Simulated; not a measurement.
**Run report: Ta$_{12}$GeH$_{4}$N$_{12}$, geometry relaxation (part 1 of 5)**

System: Ta$_{12}$GeH$_{4}$N$_{12}$ (slab, 29 atoms in the cell).
Method: DFT PBE+D3(BJ), scalar-relativistic, plane waves, PAW, no spin polarisation.

The structure derives from an entry of the Crystallography Open Database. The input holds or restrains some coordinates. Forces given for the steps count only the free coordinates. It belongs to a series of runs on one base structure; here: 1 GeH4 a cell, tilted, over a bridge N-Ta site.

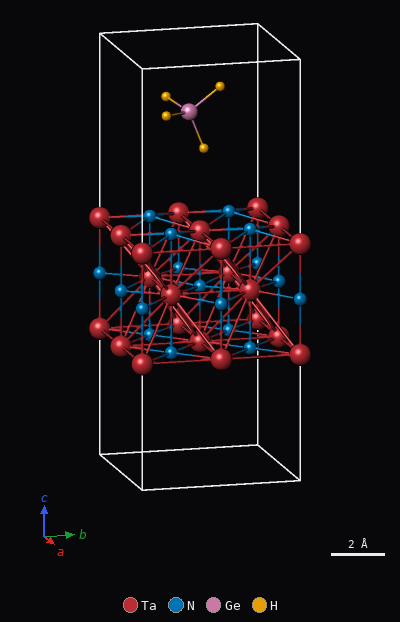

**Figure 1.** The input geometry (ball-and-stick view of the cell of the calculation, with the vacuum cut short, seen slightly off an axis). An atom can appear more than once, as a periodic image.

### Input file
```yaml
crystal:
  lattice:
    - [6.2014901205, 0.0, 0.0]
    - [0.0, 6.2014901205, 0.0]
    - [0.0, 0.0, 24.8335157176]
  atoms:
    - { symbol: Ta, position: [0.5, 0.5, 0.3221452851] }
    - { symbol: Ta, position: [0.5, 0.0, 0.3221452851] }
    - { symbol: Ta, position: [0.0, 0.5, 0.3221452851] }
    - { symbol: Ta, position: [0.0, 0.0, 0.3221452851] }
    - { symbol: "N", position: [0.25, 0.25, 0.3221452851] }
    - { symbol: "N", position: [0.25, 0.75, 0.3221452851] }
    - { symbol: "N", position: [0.75, 0.25, 0.3221452851] }
    - { symbol: "N", position: [0.75, 0.75, 0.3221452851] }
    - { symbol: Ta, position: [0.75, 0.75, 0.4132370408] }
    - { symbol: Ta, position: [0.75, 0.25, 0.4132370408] }
    - { symbol: Ta, position: [0.25, 0.75, 0.4132370408] }
    - { symbol: Ta, position: [0.25, 0.25, 0.4132370408] }
    - { symbol: "N", position: [0.5, 0.5, 0.4089310438] }
    - { symbol: "N", position: [0.5, 0.0, 0.4089310438] }
    - { symbol: "N", position: [0.0, 0.5, 0.4089310438] }
    - { symbol: "N", position: [0.0, 0.0, 0.4089310438] }
    - { symbol: Ta, position: [0.0, 0.0, 0.4957823428] }
    - { symbol: Ta, position: [0.0, 0.5, 0.4957823428] }
    - { symbol: Ta, position: [0.5, 0.0, 0.4957823428] }
    - { symbol: Ta, position: [0.5, 0.5, 0.4957823428] }
    - { symbol: "N", position: [0.75, 0.75, 0.5084365915] }
    - { symbol: "N", position: [0.75, 0.25, 0.5084365915] }
    - { symbol: "N", position: [0.25, 0.75, 0.5084365915] }
    - { symbol: "N", position: [0.25, 0.25, 0.5084365915] }
    - { symbol: Ge, position: [0.1177664102, 0.5338393224, 0.6603522543] }
    - { symbol: H, position: [0.2812818079, 0.3459386303, 0.665591142] }
    - { symbol: H, position: [0.125, 0.625, 0.6022614058] }
    - { symbol: H, position: [0.1771958825, 0.7145060704, 0.7008539703] }
    - { symbol: H, position: [-0.1124086285, 0.4498766948, 0.672706526] }
basis:
  ecutwfc: 420
kpoints:
  mp_grid: { grid: [3, 3, 1] }
hamiltonian:
  xc: pbe
  dispersion: d3bj
scf:
  occupations: { method: gaussian, width: 0.1 }
output:
  forces: true
  eigenvalues: true
  write_density: true
  write_potential: true
  elf: true
  volumetric_format: npy
relax:
  adjacent_minimum: "off"
  f_tol: 0.04
  max_steps: 100
  constraints: [{ sites: [0, 1, 2, 3, 4, 5, 6, 7] }]
efield:
  axis: 3
  dipole_correction: true
  ramp_width: 0.04
```

Hardware: 4 threads of AMD EPYC (Zen 3), 32 GiB of memory available, shared host.

Launch command:
```bash
dft run input.yaml --threads 4 --pin off --max-ram 10240MiB --backend cpu --events-out ev --progress --plain --runs-dir out
```

### Log
```
Engine: dft, x86_64-unknown-linux-gnu
Pseudopotentials: kind: paw
Pseudopotential: Ta, paw, valence charge 13, recommended cutoff 420 eV (normal), Ta.paw
Pseudopotential: N, paw, valence charge 5, recommended cutoff 420 eV (normal), N.paw
Pseudopotential: Ge, paw, valence charge 14, recommended cutoff 420 eV (normal), Ge.paw
Pseudopotential: H, paw, valence charge 1, recommended cutoff 420 eV (normal), H.paw
Functional definition: PBE
  parameter kappa = 0.804
  parameter beta = 0.06672455060314922
  exchange = pbe_x(kappa = kappa, mu = beta*pi^2/3)
  correlation = pbe_c(beta = beta)
Crystal: 29 atoms, lattice volume = 955.059 Å³
Basis set: ecut = 420 eV, 18719 PW (Γ), exchange–correlation on 90×90×360 points (8 copies of the dense FFT grid, shifted against one another)
Bands: 146, of which v1, the nominal top of the filled ones, is band 117 counted from 1 (116 counted from 0)
Symmetry: 1 space group operations
Space group: P1 (ITA 1), of the structure as read, at distance tolerance 9.8e-5 Å
k-points: 5 of 9 (time reversal used)
Non-local potential: Ta, projectors of the file, l = 0: 3, l = 1: 2, l = 2: 2, l = 3: 1
Non-local potential: N, projectors of the file, l = 0: 2, l = 1: 2, l = 2: 1
Non-local potential: Ge, projectors of the file, l = 0: 2, l = 1: 2, l = 2: 3, l = 3: 1
Non-local potential: H, projectors of the file, l = 0: 2, l = 1: 1
PAW form: soft (Blöchl's): semilocal exchange-correlation on the pseudo side does not see the compensation charge
PAW one-centre angular grid: Ta, 590 points (default); XC on 64 Gauss nodes
PAW one-centre angular grid: N, 110 points (default); XC on 64 Gauss nodes
PAW one-centre angular grid: Ge, 590 points (default); XC on 64 Gauss nodes
PAW one-centre angular grid: H, 110 points (default); XC on 64 Gauss nodes
Initial density: superposition of atomic densities (neutral atoms: chi_scale 0, normalization atom), corrected by the library's trained network
Initial wavefunctions: pseudopotential atomic-orbital guess
Functional: x = pbe(κ = 0.804, μ = 0.2195149727645171), c = pbe(β = 0.06672455060314922)
SCF iter   1: F=—  HF=-128174.337333 eV  |F-HF|=—  |Δ(HF+E_count)|=         —  Δρ=7.43e-3  dr2=5.45e0  ethr=1.77e-3  p=0.071 e·Å  D=1.35e-2 V/Å  ΔV_dip=-0.33 eV  dr2_dipole=1.22e0  V_vac-E_F(+/−)=3.25/3.58 eV  ⟨swp⟩=8.6  Hψ=3975  notcnv=0
efield: sawtooth ramp at fractional position 0.9915 (placed from the atoms, in the widest stretch of the axis that holds none; the zero of the levels goes with the place), width 0.0400; the density the first Hamiltonian is built on has a dipole p = 0.071 e·Å; the dipole correction subtracts the counter field D = 1.35e-2 V/Å, which shifts the + side's vacuum level by -0.33 eV against the − side's; the planar-averaged density in the ramp window peaks in size at 3.9e-5 e/Å³
preconditioner: auto → LDOS  [metal: Δε(μ)=0.021 eV  Ē_g=8.894 eV  σ=0.100 eV  W_gap=0.12  n_scr=148 (ndim 8)  ℏωp=13.6 eV  f_vac=0.603  D(μ)=18.64/eV (n_scr^D=102)  β→1.0]
SCF iter   2: F=—  HF=-128174.117628 eV  |F-HF|=—  |Δ(HF+E_count)|=   2.20e-1  Δρ=2.93e-3  dr2=1.84e-1  ethr=1.77e-3  p=0.087 e·Å  D=1.65e-2 V/Å  ΔV_dip=-0.41 eV  dr2_dipole=1.68e-2  V_vac-E_F(+/−)=3.36/3.77 eV  ⟨swp⟩=1.6  Hψ=850  notcnv=0  defer=46
SCF iter   3: F=—  HF=-128174.111232 eV  |F-HF|=—  |Δ(HF+E_count)|=   6.40e-3  Δρ=1.10e-3  dr2=5.11e-2  ethr=7.87e-5  p=0.112 e·Å  D=2.13e-2 V/Å  ΔV_dip=-0.53 eV  dr2_dipole=5.99e-3  V_vac-E_F(+/−)=3.25/3.77 eV  ⟨swp⟩=2.4  Hψ=932  notcnv=0  defer=77
SCF iter   4: F=—  HF=-128174.108299 eV  |F-HF|=—  |Δ(HF+E_count)|=   2.93e-3  Δρ=2.97e-4  dr2=2.76e-3  ethr=2.18e-5  p=0.116 e·Å  D=2.19e-2 V/Å  ΔV_dip=-0.55 eV  dr2_dipole=5.50e-5  V_vac-E_F(+/−)=3.27/3.82 eV  ⟨swp⟩=2.4  Hψ=842  notcnv=0  defer=77
SCF iter   5: F=—  HF=-128174.108048 eV  |F-HF|=—  |Δ(HF+E_count)|=   2.51e-4  Δρ=1.12e-4  dr2=2.74e-4  ethr=1.18e-6  p=0.120 e·Å  D=2.28e-2 V/Å  ΔV_dip=-0.57 eV  dr2_dipole=2.33e-6  V_vac-E_F(+/−)=3.27/3.83 eV  ⟨swp⟩=2.4  Hψ=1052  notcnv=0  defer=65
SCF iter   6: F=-128174.108033 eV  HF=-128174.108051 eV  |F-HF|=1.83e-5  |Δ(HF+E_count)|=   3.44e-6  Δρ=3.71e-5  dr2=3.57e-5  ethr=1.71e-8  p=0.123 e·Å  D=2.32e-2 V/Å  ΔV_dip=-0.58 eV  dr2_dipole=2.30e-6  V_vac-E_F(+/−)=3.27/3.85 eV  ⟨swp⟩=29.8  Hψ=9565  notcnv=0
SCF 1 converged in 6 iterations: F = -128174.108033 eV  dr2 = 3.57e-5
  greatest PAW one-centre occupation: 0.999 electrons in one spin orbital (limit 2), on the Ta atom at site 9 (counted from 0), in its partial waves of l = 0
relax step   1: F+E_penalty+E_count = -128174.10803276 eV  Δ(F+E_penalty+E_count) = +0.000e0 eV  max|allowed force component| = 1.942e-1 eV/Å  Δτ_max = 0.0000 Å  (6 SCF iters, dr2 threshold 4.00e-5 eV, accepted)
Initial density: handed on by an earlier stage of this run
Initial wavefunctions: those handed on with the density
iter 1 solved again at ethr=1.08e-4 eV; its pass at ethr=3.10e-3 eV (dr2=2.52e-1 eV) is discarded
SCF iter   1: F=—  HF=-128174.191356 eV  |F-HF|=—  |Δ(HF+E_count)|=         —  Δρ=6.80e-3  dr2=2.64e-1  ethr=1.08e-4  p=0.123 e·Å  D=2.32e-2 V/Å  ΔV_dip=-0.58 eV  dr2_dipole=1.31e-3  V_vac-E_F(+/−)=3.27/3.85 eV  ⟨swp⟩=2.0  Hψ=2465  notcnv=0  defer=43
efield: sawtooth ramp at fractional position 0.9915 (handed on by an earlier solve), width 0.0400; the density the first Hamiltonian is built on has a dipole p = 0.123 e·Å; the dipole correction subtracts the counter field D = 2.32e-2 V/Å, which shifts the + side's vacuum level by -0.58 eV against the − side's; the planar-averaged density in the ramp window peaks in size at 5.4e-6 e/Å³
preconditioner: auto → LDOS  [metal: Δε(μ)=0.003 eV  Ē_g=8.951 eV  σ=0.100 eV  W_gap=0.02  n_scr=148 (ndim 8)  ℏωp=13.6 eV  f_vac=0.600  D(μ)=27.98/eV (n_scr^D=206)  β→1.0]
SCF iter   2: F=—  HF=-128174.151320 eV  |F-HF|=—  |Δ(HF+E_count)|=   4.00e-2  Δρ=1.41e-3  dr2=3.04e-2  ethr=1.08e-4  p=0.161 e·Å  D=3.06e-2 V/Å  ΔV_dip=-0.76 eV  dr2_dipole=4.14e-5  V_vac-E_F(+/−)=3.09/3.85 eV  ⟨swp⟩=3.0  Hψ=1187  notcnv=0  defer=43
SCF iter   3: F=—  HF=-128174.141941 eV  |F-HF|=—  |Δ(HF+E_count)|=   9.38e-3  Δρ=3.99e-4  dr2=2.40e-3  ethr=1.30e-5  p=0.143 e·Å  D=2.70e-2 V/Å  ΔV_dip=-0.67 eV  dr2_dipole=6.15e-6  V_vac-E_F(+/−)=3.18/3.85 eV  ⟨swp⟩=3.0  Hψ=1152  notcnv=0  defer=43
SCF iter   4: F=—  HF=-128174.141178 eV  |F-HF|=—  |Δ(HF+E_count)|=   7.63e-4  Δρ=7.16e-5  dr2=1.68e-4  ethr=1.02e-6  p=0.147 e·Å  D=2.79e-2 V/Å  ΔV_dip=-0.69 eV  dr2_dipole=2.82e-6  V_vac-E_F(+/−)=3.16/3.85 eV  ⟨swp⟩=3.0  Hψ=1152  notcnv=0  defer=43
SCF iter   5: F=—  HF=-128174.140877 eV  |F-HF|=—  |Δ(HF+E_count)|=   3.02e-4  Δρ=4.21e-5  dr2=6.80e-5  ethr=7.17e-8  p=0.148 e·Å  D=2.81e-2 V/Å  ΔV_dip=-0.70 eV  dr2_dipole=6.70e-6  V_vac-E_F(+/−)=3.15/3.85 eV  ⟨swp⟩=3.0  Hψ=1081  notcnv=0  defer=43
SCF iter   6: F=—  HF=-128174.140870 eV  |F-HF|=—  |Δ(HF+E_count)|=   6.65e-6  Δρ=2.05e-5  dr2=3.49e-5  ethr=2.91e-8  p=0.149 e·Å  D=2.82e-2 V/Å  ΔV_dip=-0.70 eV  dr2_dipole=5.69e-6  V_vac-E_F(+/−)=3.15/3.85 eV  ⟨swp⟩=2.4  Hψ=984  notcnv=0  defer=43
SCF iter   7: F=—  HF=-128174.140870 eV  |F-HF|=—  |Δ(HF+E_count)|=   2.50e-7  Δρ=9.83e-6  dr2=9.13e-6  ethr=1.49e-8  p=0.149 e·Å  D=2.83e-2 V/Å  ΔV_dip=-0.70 eV  dr2_dipole=1.93e-6  V_vac-E_F(+/−)=3.15/3.85 eV  ⟨swp⟩=2.0  Hψ=983  notcnv=0  defer=43
SCF iter   8: F=-128174.140869 eV  HF=-128174.140870 eV  |F-HF|=8.51e-7  |Δ(HF+E_count)|=   5.02e-8  Δρ=2.46e-6  dr2=7.24e-7  ethr=1.01e-9  p=0.149 e·Å  D=2.83e-2 V/Å  ΔV_dip=-0.70 eV  dr2_dipole=2.40e-7  V_vac-E_F(+/−)=3.15/3.85 eV  ⟨swp⟩=27.6  Hψ=7876  notcnv=0
SCF 2 converged in 8 iterations: F = -128174.140869 eV  dr2 = 7.24e-7
relax step   2: F+E_penalty+E_count = -128174.14086881 eV  Δ(F+E_penalty+E_count) = -3.284e-2 eV  max|allowed force component| = 7.145e-2 eV/Å  Δτ_max = 0.1945 Å  (8 SCF iters, dr2 threshold 2.36e-6 eV, accepted)
[... from here on the SCF iterations and repeated set-up lines of each step are left out, up to the last step ...]
SCF 3 converged in 9 iterations: F = -128174.177520 eV  dr2 = 2.53e-8
relax step   3: F+E_penalty+E_count = -128174.17752013 eV  Δ(F+E_penalty+E_count) = -3.665e-2 eV  max|allowed force component| = 8.995e-2 eV/Å  Δτ_max = 0.1998 Å  (9 SCF iters, accepted)
SCF 4 converged in 9 iterations: F = -128174.223456 eV  dr2 = 2.16e-8
relax step   4: F+E_penalty+E_count = -128174.22345637 eV  Δ(F+E_penalty+E_count) = -4.594e-2 eV  max|allowed force component| = 1.699e-1 eV/Å  Δτ_max = 0.1950 Å  (9 SCF iters, accepted)
SCF 5 converged in 7 iterations: F = -128174.285696 eV  dr2 = 9.47e-6
relax step   5: F+E_penalty+E_count = -128174.28569598 eV  Δ(F+E_penalty+E_count) = -6.224e-2 eV  max|allowed force component| = 2.666e-1 eV/Å  Δτ_max = 0.1974 Å  (7 SCF iters, dr2 threshold 2.89e-5 eV, accepted)
SCF 6 converged in 6 iterations: F = -128174.353555 eV  dr2 = 5.06e-5
relax step   6: F+E_penalty+E_count = -128174.35355520 eV  Δ(F+E_penalty+E_count) = -6.786e-2 eV  max|allowed force component| = 2.946e-1 eV/Å  Δτ_max = 0.1952 Å  (6 SCF iters, dr2 threshold 7.10e-5 eV, accepted)
SCF 7 converged in 6 iterations: F = -128174.474397 eV  dr2 = 6.52e-5
relax step   7: F+E_penalty+E_count = -128174.47439666 eV  Δ(F+E_penalty+E_count) = -1.208e-1 eV  max|allowed force component| = 6.888e-1 eV/Å  Δτ_max = 0.1965 Å  (6 SCF iters, dr2 threshold 8.68e-5 eV, accepted)
SCF 8 converged in 6 iterations: F = -128174.585275 eV  dr2 = 1.52e-5
relax step   8: F+E_penalty+E_count = -128174.58527520 eV  Δ(F+E_penalty+E_count) = -1.109e-1 eV  max|allowed force component| = 3.579e-1 eV/Å  Δτ_max = 0.0866 Å  (6 SCF iters, dr2 threshold 1.00e-4 eV, accepted)
SCF 9 converged in 7 iterations: F = -128174.631127 eV  dr2 = 8.62e-6
relax step   9: F+E_penalty+E_count = -128174.63112656 eV  Δ(F+E_penalty+E_count) = -4.585e-2 eV  max|allowed force component| = 8.921e-1 eV/Å  Δτ_max = 0.1934 Å  (7 SCF iters, dr2 threshold 3.46e-5 eV, accepted)
SCF 10 converged in 5 iterations: F = -128174.720742 eV  dr2 = 8.06e-5
relax step  10: F+E_penalty+E_count = -128174.72074249 eV  Δ(F+E_penalty+E_count) = -8.962e-2 eV  max|allowed force component| = 5.853e-1 eV/Å  Δτ_max = 0.2000 Å  (5 SCF iters, dr2 threshold 1.00e-4 eV, accepted)
SCF 11 converged in 6 iterations: F = -128174.773805 eV  dr2 = 8.48e-6
relax step  11: F+E_penalty+E_count = -128174.77380525 eV  Δ(F+E_penalty+E_count) = -5.306e-2 eV  max|allowed force component| = 1.790e-1 eV/Å  Δτ_max = 0.1683 Å  (6 SCF iters, dr2 threshold 1.00e-4 eV, accepted)
SCF 12 converged in 6 iterations: F = -128174.790627 eV  dr2 = 6.94e-7
relax step  12: F+E_penalty+E_count = -128174.79062748 eV  Δ(F+E_penalty+E_count) = -1.682e-2 eV  max|allowed force component| = 1.106e-1 eV/Å  Δτ_max = 0.0730 Å  (6 SCF iters, dr2 threshold 3.00e-6 eV, accepted)
SCF 13 converged in 7 iterations: F = -128174.798503 eV  dr2 = 8.73e-8
relax step  13: F+E_penalty+E_count = -128174.79850330 eV  Δ(F+E_penalty+E_count) = -7.876e-3 eV  max|allowed force component| = 6.664e-2 eV/Å  Δτ_max = 0.0987 Å  (7 SCF iters, accepted)
SCF 14 converged in 6 iterations: F = -128174.807622 eV  dr2 = 4.94e-7
relax step  14: F+E_penalty+E_count = -128174.80762183 eV  Δ(F+E_penalty+E_count) = -9.119e-3 eV  max|allowed force component| = 8.257e-2 eV/Å  Δτ_max = 0.1743 Å  (6 SCF iters, dr2 threshold 1.61e-6 eV, accepted)
SCF 15 converged in 6 iterations: F = -128174.818243 eV  dr2 = 9.17e-7
relax step  15: F+E_penalty+E_count = -128174.81824324 eV  Δ(F+E_penalty+E_count) = -1.062e-2 eV  max|allowed force component| = 9.330e-2 eV/Å  Δτ_max = 0.1972 Å  (6 SCF iters, dr2 threshold 2.48e-6 eV, accepted)
SCF 16 converged in 6 iterations: F = -128174.830479 eV  dr2 = 1.19e-6
relax step  16: F+E_penalty+E_count = -128174.83047943 eV  Δ(F+E_penalty+E_count) = -1.224e-2 eV  max|allowed force component| = 1.362e-1 eV/Å  Δτ_max = 0.1990 Å  (6 SCF iters, dr2 threshold 8.71e-6 eV, accepted)
SCF 17 converged in 5 iterations: F = -128174.847260 eV  dr2 = 6.70e-6
relax step  17: F+E_penalty+E_count = -128174.84726026 eV  Δ(F+E_penalty+E_count) = -1.678e-2 eV  max|allowed force component| = 1.813e-1 eV/Å  Δτ_max = 0.1950 Å  (5 SCF iters, dr2 threshold 1.85e-5 eV, accepted)
SCF 18 converged in 5 iterations: F = -128174.878265 eV  dr2 = 1.20e-5
relax step  18: F+E_penalty+E_count = -128174.87826515 eV  Δ(F+E_penalty+E_count) = -3.100e-2 eV  max|allowed force component| = 2.245e-1 eV/Å  Δτ_max = 0.1952 Å  (5 SCF iters, dr2 threshold 3.29e-5 eV, accepted)
SCF 19 converged in 5 iterations: F = -128174.883861 eV  dr2 = 2.22e-5
relax step  19: F+E_penalty+E_count = -128174.88386118 eV  Δ(F+E_penalty+E_count) = -5.596e-3 eV  max|allowed force component| = 6.980e-1 eV/Å  Δτ_max = 0.1956 Å  (5 SCF iters, dr2 threshold 5.04e-5 eV, accepted)
SCF 20 converged in 5 iterations: F = -128174.920159 eV  dr2 = 4.46e-6
relax step  20: F+E_penalty+E_count = -128174.92015856 eV  Δ(F+E_penalty+E_count) = -3.630e-2 eV  max|allowed force component| = 2.494e-1 eV/Å  Δτ_max = 0.1466 Å  (5 SCF iters, dr2 threshold 1.00e-4 eV, accepted)
SCF 21 converged in 8 iterations: F = -128174.818077 eV  dr2 = 2.92e-7
relax step  21: F+E_penalty+E_count = -128174.81807728 eV  Δ(F+E_penalty+E_count) = +1.021e-1 eV  max|allowed force component| = 5.619e-1 eV/Å  Δτ_max = 0.1100 Å  (8 SCF iters, dr2 threshold 7.93e-6 eV, rejected (line search))
SCF 22 converged in 8 iterations: F = -128174.933067 eV  dr2 = 7.34e-8
relax step  22: F+E_penalty+E_count = -128174.93306710 eV  Δ(F+E_penalty+E_count) = -1.291e-2 eV  max|allowed force component| = 8.301e-2 eV/Å  Δτ_max = 0.0447 Å  (8 SCF iters, accepted)
SCF 23 converged in 8 iterations: F = -128174.835659 eV  dr2 = 2.80e-8
relax step  23: F+E_penalty+E_count = -128174.83565875 eV  Δ(F+E_penalty+E_count) = +9.741e-2 eV  max|allowed force component| = 7.098e-1 eV/Å  Δτ_max = 0.0835 Å  (8 SCF iters, rejected (line search))
SCF 24 converged in 10 iterations: F = -128174.936898 eV  dr2 = 4.24e-10
relax step  24: F+E_penalty+E_count = -128174.93689796 eV  Δ(F+E_penalty+E_count) = -3.831e-3 eV  max|allowed force component| = 2.662e-2 eV/Å  Δτ_max = 0.0406 Å  (10 SCF iters, accepted)
SCF iter   1: F=—  HF=-128174.940387 eV  |F-HF|=—  |Δ(HF+E_count)|=         —  Δρ=1.32e-3  dr2=1.02e-2  ethr=9.47e-5  p=0.221 e·Å  D=4.19e-2 V/Å  ΔV_dip=-1.04 eV  dr2_dipole=7.20e-5  V_vac-E_F(+/−)=2.68/3.72 eV  ⟨swp⟩=3.0  Hψ=1192  notcnv=0  defer=92
efield: sawtooth ramp at fractional position 0.9915 (handed on by an earlier solve), width 0.0400; the density the first Hamiltonian is built on has a dipole p = 0.221 e·Å; the dipole correction subtracts the counter field D = 4.19e-2 V/Å, which shifts the + side's vacuum level by -1.04 eV against the − side's; the planar-averaged density in the ramp window peaks in size at 6.3e-6 e/Å³
preconditioner: auto → LDOS  [insulator: Δε(μ)=0.112 eV  Ē_g=8.950 eV  σ=0.100 eV  W_gap=0.54  n_scr=148 (ndim 8)  ℏωp=13.6 eV  f_vac=0.609  D(μ)=10.05/eV (n_scr^D=38)  ε∞_Penn≈3.3  β→1.0]
SCF iter   2: F=—  HF=-128174.938629 eV  |F-HF|=—  |Δ(HF+E_count)|=   1.76e-3  Δρ=3.05e-4  dr2=1.39e-3  ethr=4.38e-6  p=0.219 e·Å  D=4.16e-2 V/Å  ΔV_dip=-1.03 eV  dr2_dipole=7.75e-6  V_vac-E_F(+/−)=2.69/3.72 eV  ⟨swp⟩=3.0  Hψ=1291  notcnv=0  defer=92
SCF iter   3: F=—  HF=-128174.938226 eV  |F-HF|=—  |Δ(HF+E_count)|=   4.03e-4  Δρ=9.31e-5  dr2=1.50e-4  ethr=5.96e-7  p=0.221 e·Å  D=4.18e-2 V/Å  ΔV_dip=-1.04 eV  dr2_dipole=1.16e-6  V_vac-E_F(+/−)=2.69/3.72 eV  ⟨swp⟩=3.0  Hψ=1156  notcnv=0  defer=92
SCF iter   4: F=—  HF=-128174.938178 eV  |F-HF|=—  |Δ(HF+E_count)|=   4.75e-5  Δρ=1.43e-5  dr2=2.29e-6  ethr=6.43e-8  p=0.220 e·Å  D=4.17e-2 V/Å  ΔV_dip=-1.04 eV  dr2_dipole=7.88e-8  V_vac-E_F(+/−)=2.69/3.72 eV  ⟨swp⟩=3.0  Hψ=1025  notcnv=0  defer=92
SCF iter   5: F=—  HF=-128174.937875 eV  |F-HF|=—  |Δ(HF+E_count)|=   3.03e-4  Δρ=5.71e-6  dr2=5.00e-7  ethr=9.78e-10  p=0.220 e·Å  D=4.17e-2 V/Å  ΔV_dip=-1.04 eV  dr2_dipole=8.47e-9  V_vac-E_F(+/−)=2.69/3.72 eV  ⟨swp⟩=3.0  Hψ=1483  notcnv=0  defer=92
SCF iter   6: F=-128174.937875 eV  HF=-128174.937875 eV  |F-HF|=5.47e-9  |Δ(HF+E_count)|=   1.34e-7  Δρ=1.58e-6  dr2=3.58e-8  ethr=4.27e-11  p=0.220 e·Å  D=4.17e-2 V/Å  ΔV_dip=-1.04 eV  dr2_dipole=3.70e-9  V_vac-E_F(+/−)=2.69/3.72 eV  ⟨swp⟩=21.2  Hψ=7457  notcnv=0
SCF 25 converged in 6 iterations: F = -128174.937875 eV  dr2 = 3.58e-8
relax step  25: F+E_penalty+E_count = -128174.93787484 eV  Δ(F+E_penalty+E_count) = -9.769e-4 eV  max|allowed force component| = 2.258e-2 eV/Å  Δτ_max = 0.0467 Å  (6 SCF iters, accepted)
```

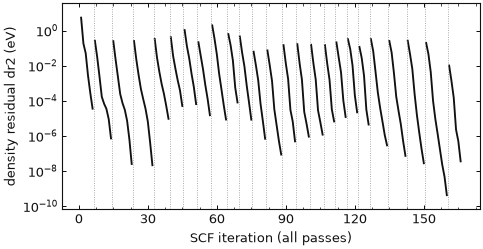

**Figure 2.** Convergence of the self-consistent field: density residual dr2 against the SCF iteration. The dotted lines part the SCF passes of the relaxation: geometry steps, rejected trials and re-solves on a re-selected basis. The 25 passes take 5 to 10 iterations each, 166 in all.

The PBE+D3(BJ) relaxation behind this (29 atoms in its input) took 10 min (wall time) on 4 threads of AMD EPYC 7R43 (Zen 3). The machine was shared with other jobs. The program was a development build.
